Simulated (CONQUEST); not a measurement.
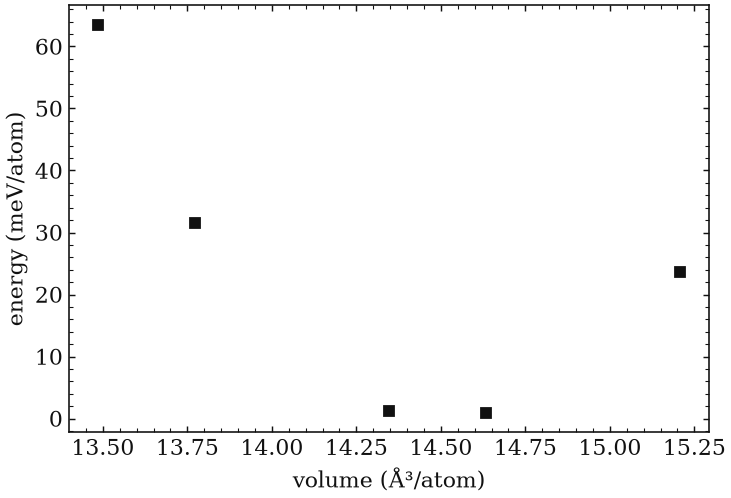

Plotted: energy against volume for TaPRh, space group Pnma (No. 62).

Cell as given: a = 3.782 Å, b = 6.312 Å, c = 7.213 Å, α = 90.00°, β = 90.00°, γ = 90.00°; 12 atoms.

How it was computed, with CONQUEST 1.3: DFT in numerical atomic orbitals with pseudopotentials, no spin polarisation; energies at scaled volumes of the given cell, shape and fractions fixed, counted from the fit's minimum, third-order Birch-Murnaghan fit. Level: PBE.

- k mesh: 5×3×3
- occupations: Fermi–Dirac
- smearing width: 0.05 eV
- potentials: PseudoDojo NC PBE
- program settings: basis DZP, grid points 36,60,72

The points at volume 14.06 Å³/atom and 14.92 Å³/atom are left out of the plot. What values does the calculation give there?

| volume (Å³/atom) | energy (meV/atom) |
| --- | --- |
| 14.06 | 11.16 |
| 14.92 | 8.63 |

Limits of the calculation: shape and atomic fractions are frozen while scaling, which makes layered, chain and framework solids too stiff.

Time and hardware: the PBE equation of state behind this took 10 min on one thread of AMD EPYC 9R45 (Zen 5). The host was shared with other jobs, which can slow a run.
